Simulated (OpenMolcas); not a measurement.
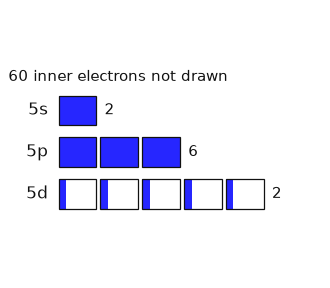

The outer shells of the leading configuration of the lowest level: a box for each of the 2l + 1 orbitals, shaded by the share of the shell that is filled, with the electron count at the right.

# Run report: Ta³⁺, multiconfigurational calculation

- system: Ta³⁺.
- method: state-averaged SS-CASPT2, IPEA shift 0.1, imaginary shift 0.1 hartree, active space 2 electrons in the shell 5d, basis ANO-RCC-VDZP, X2C scalar Hamiltonian, spin-orbit coupling by RASSI with atomic mean-field integrals (OpenMolcas)

Input:
```
&GATEWAY
Coord
1

Ta 0.0 0.0 0.0
Basis=ANO-RCC-VDZP
Group=XYZ
NoMove
AngMom=0.0 0.0 0.0
AMFI
RX2C
&SEWARD
&RASSCF
FileOrb=start.orb
Symmetry=1
Spin=3
nActEl=2 0 0
Inactive=15 19
Ras2=5 0
CIRoot=10 10 1
SDav=10
CIMx=300
Iter=120 100
PrWF=0.3
OrbListing=Nothing
MaxOrb=0
Atom
>>> COPY $Project.JobIph JOB001
&RASSCF
FileOrb=start.orb
Symmetry=1
Spin=1
nActEl=2 0 0
Inactive=15 19
Ras2=5 0
CIRoot=15 15 1
SDav=15
CIMx=300
Iter=120 100
PrWF=0.3
OrbListing=Nothing
MaxOrb=0
Atom
CIOnly
>>> COPY $Project.JobIph JOB002
&RASSI
NrOfJobIphs=2 10 15
1 2 3 4 5 6 7 8 9 10
1 2 3 4 5 6 7 8 9 10 11 12 13 14 15
IphNames
JOB001
JOB002
EJob
SpinOrbit
DIPRint=1.0
SOCoupling=1000.0
Subsets=2
MEES
Property=10
'ANGMOM' 1 'ANGMOM' 2 'ANGMOM' 3 'MLTPL  1' 1 'MLTPL  1' 2 'MLTPL  1' 3
'AMFI' 1 'AMFI' 2 'AMFI' 3 'MLTPL  2' 6
SOProperty=3
'ANGMOM' 1 'ANGMOM' 2 'ANGMOM' 3
>>> COPY JOB001 $Project.JobIph
&CASPT2
Multistate=10 1 2 3 4 5 6 7 8 9 10
Frozen=15 19
IPEA=0.1
Imaginary=0.1
MaxIter=60
WThr=0.0 0.3 0.05
PrWF=0.5
NoMix
>>> COPY JOB002 $Project.JobIph
&CASPT2
Multistate=15 1 2 3 4 5 6 7 8 9 10 11 12 13 14 15
Frozen=15 19
IPEA=0.1
Imaginary=0.1
MaxIter=60
WThr=0.0 0.3 0.05
PrWF=0.5
NoMix
```

The file start.orb holds starting orbitals from an earlier step. A driver script formed the levels outside the program, from RASSI's spin-orbit matrix and the CASPT2 energies (for multi-state variants, the effective Hamiltonian), averaged over the components of each term or state. The log and the time are those of the CASPT2 step.

Hardware: 1 thread of Intel Xeon (Sapphire Rapids), 256 GiB of memory available, shared host.

Launched with:
```bash
OMP_NUM_THREADS=1 MOLCAS_MEM=2252 MOLCAS_PROJECT=a pymolcas a.inp > a.log  # once for each step of the input, in one work folder
```

The program's output (extracts):
```
--- CASPT2 ---
Orbital specifications:
      -----------------------

      Symmetry species                           1   2
                                                ag  au
      Frozen orbitals                           15  19
      Inactive orbitals                          0   0
      Active orbitals                            5   0
      Secondary orbitals                        16  13
      Deleted orbitals                           0   0
      Number of basis functions                 36  32
Type of calculation                        MS-CASPT2
      Fock operator                              state-specific
      IPEA shift                                 0.10
      Real shift                                 0.00
      Imaginary shift                            0.10
      The input orbitals will be transformed to quasi-canonical
Reference energy:      -15599.9249286320
      E2 (Non-variational):      -0.0022576625
      Shift correction:          -0.0000034106
      E2 (Variational):          -0.0022610731
      Total energy:          -15599.9271897050
      Residual norm:              0.0000004031
      Reference weight:           0.99923
      Contributions to the CASPT2 correlation energy
      Active & Virtual Only:         -0.0022576625
      One Inactive Excited:           0.0000000000
      Two Inactive Excited:           0.0000000000
Reference energy:      -15599.9249286320
      E2 (Non-variational):      -0.0022944457
      Shift correction:          -0.0000036735
      E2 (Variational):          -0.0022981192
      Total energy:          -15599.9272267512
      Residual norm:              0.0000004083
      Reference weight:           0.99920
      Contributions to the CASPT2 correlation energy
      Active & Virtual Only:         -0.0022944457
      One Inactive Excited:           0.0000000000
      Two Inactive Excited:           0.0000000000
::    CASPT2 Root  1     Total energy: -15599.92718971
::    CASPT2 Root  2     Total energy: -15599.92722675
::    CASPT2 Root  3     Total energy: -15599.92718779
::    CASPT2 Root  4     Total energy: -15599.92716927
::    CASPT2 Root  5     Total energy: -15599.92719893
::    CASPT2 Root  6     Total energy: -15599.92721815
::    CASPT2 Root  7     Total energy: -15599.92727283
::    CASPT2 Root  8     Total energy: -15599.88268450
::    CASPT2 Root  9     Total energy: -15599.88268450
::    CASPT2 Root 10     Total energy: -15599.88268450
::    MS-CASPT2 Root  1     Total energy: -15599.92727284
::    MS-CASPT2 Root  2     Total energy: -15599.92722727
::    MS-CASPT2 Root  3     Total energy: -15599.92721776
::    MS-CASPT2 Root  4     Total energy: -15599.92719886
::    MS-CASPT2 Root  5     Total energy: -15599.92719033
::    MS-CASPT2 Root  6     Total energy: -15599.92718722
::    MS-CASPT2 Root  7     Total energy: -15599.92716915
::    MS-CASPT2 Root  8     Total energy: -15599.88268450
::    MS-CASPT2 Root  9     Total energy: -15599.88268450
::    MS-CASPT2 Root 10     Total energy: -15599.88268450
--- CASPT2 ---
Orbital specifications:
      -----------------------

      Symmetry species                           1   2
                                                ag  au
      Frozen orbitals                           15  19
      Inactive orbitals                          0   0
      Active orbitals                            5   0
      Secondary orbitals                        16  13
      Deleted orbitals                           0   0
      Number of basis functions                 36  32
Type of calculation                        MS-CASPT2
      Fock operator                              state-specific
      IPEA shift                                 0.10
      Real shift                                 0.00
      Imaginary shift                            0.10
      The input orbitals will be transformed to quasi-canonical
Reference energy:      -15599.8839956829
      E2 (Non-variational):      -0.0130860756
      Shift correction:          -0.0032786108
      E2 (Variational):          -0.0163646864
      Total energy:          -15599.9003603693
      Residual norm:              0.0000001161
      Reference weight:           0.96342
      Contributions to the CASPT2 correlation energy
      Active & Virtual Only:         -0.0130860756
      One Inactive Excited:           0.0000000000
      Two Inactive Excited:           0.0000000000
Reference energy:      -15599.8839956829
      E2 (Non-variational):      -0.0130853140
      Shift correction:          -0.0032778556
      E2 (Variational):          -0.0163631696
      Total energy:          -15599.9003588525
      Residual norm:              0.0000001066
      Reference weight:           0.96343
      Contributions to the CASPT2 correlation energy
      Active & Virtual Only:         -0.0130853140
      One Inactive Excited:           0.0000000000
      Two Inactive Excited:           0.0000000000
::    CASPT2 Root  1     Total energy: -15599.90036037
::    CASPT2 Root  2     Total energy: -15599.90035885
::    CASPT2 Root  3     Total energy: -15599.90036357
::    CASPT2 Root  4     Total energy: -15599.90035826
::    CASPT2 Root  5     Total energy: -15599.90035805
::    CASPT2 Root  6     Total energy: -15599.86637079
::    CASPT2 Root  7     Total energy: -15599.86634469
::    CASPT2 Root  8     Total energy: -15599.86635173
::    CASPT2 Root  9     Total energy: -15599.86633381
::    CASPT2 Root 10     Total energy: -15599.86631135
::    CASPT2 Root 11     Total energy: -15599.86629457
::    CASPT2 Root 12     Total energy: -15599.86627039
::    CASPT2 Root 13     Total energy: -15599.86619280
::    CASPT2 Root 14     Total energy: -15599.86635943
::    CASPT2 Root 15     Total energy: -15599.79669097
::    MS-CASPT2 Root  1     Total energy: -15599.90036373
::    MS-CASPT2 Root  2     Total energy: -15599.90036096
::    MS-CASPT2 Root  3     Total energy: -15599.90035895
::    MS-CASPT2 Root  4     Total energy: -15599.90035805
::    MS-CASPT2 Root  5     Total energy: -15599.90035750
::    MS-CASPT2 Root  6     Total energy: -15599.86637085
::    MS-CASPT2 Root  7     Total energy: -15599.86635960
::    MS-CASPT2 Root  8     Total energy: -15599.86635172
::    MS-CASPT2 Root  9     Total energy: -15599.86634468
::    MS-CASPT2 Root 10     Total energy: -15599.86633381
::    MS-CASPT2 Root 11     Total energy: -15599.86631127
::    MS-CASPT2 Root 12     Total energy: -15599.86629450
::    MS-CASPT2 Root 13     Total energy: -15599.86627037
::    MS-CASPT2 Root 14     Total energy: -15599.86619278
::    MS-CASPT2 Root 15     Total energy: -15599.79669086
```

Spin-orbit levels, grouped by J and assigned:

| Configuration | Level | E (eV) | LS purity (%) | Landé g |
| --- | --- | --- | --- | --- |
| 5d² | ³F₂ | 0 | 88 | 0.707 |
| 5d² | ³F₃ | 0.6892 | 100 | 1.084 |
| 5d² | ³F₄ | 1.272 | 93 | 1.233 |
| 5d² | ¹D₂ | 1.482 | 63 | 1.098 |
| 5d² | ³P₀ | 1.498 | 93 | – |
| 5d² | ³P₁ | 1.901 | 100 | 1.501 |
| 5d² | ³P₂ | 2.527 | 73 | 1.362 |
| 5d² | ¹G₄ | 2.606 | 93 | 1.017 |
| 5d² | ¹S₀ | 4.643 | 93 | – |

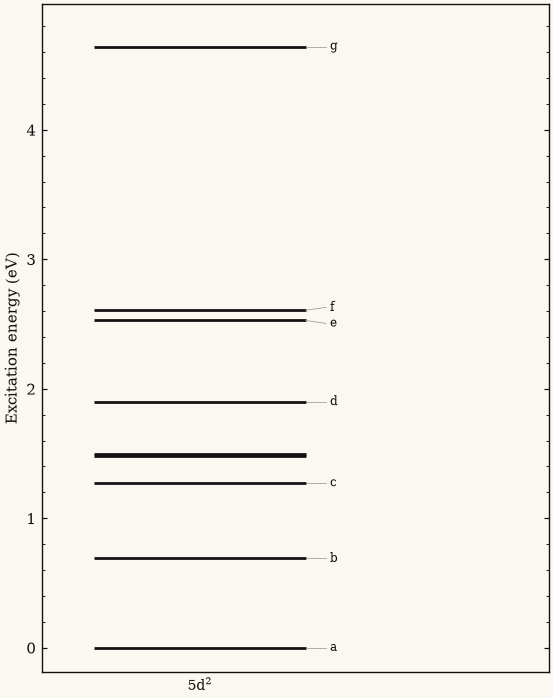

The lowest computed levels of Ta³⁺, 7 of them lettered. a: 5d² ³F₂ at 0; b: 5d² ³F₃ at 0.689 eV; c: 5d² ³F₄ at 1.27 eV; d: 5d² ³P₁ at 1.90 eV; e: 5d² ³P₂ at 2.53 eV; f: 5d² ¹G₄ at 2.61 eV; g: 5d² ¹S₀ at 4.64 eV.

Results in brief:

- outcome: converged
- lowest level: 5d² ³F₂
- first excited level: 5d² ³F₃, 5,559 cm⁻¹
- energy of the lowest spin-free term: −15599.92721 hartree
- energy of the lowest spin-orbit level: −15599.95873 hartree
- CASPT2 correlation energy: −0.0023 hartree
- largest spread among components of a term: 39.1 cm⁻¹
- lowest reference weight: 0.962
- wall time: 2.6 s

Notes:

The run is of multi-state type; this report uses its single-state energies. Limits: small basis contracted for the neutral atom, rough for a high charge; only configurations of the active space are included.
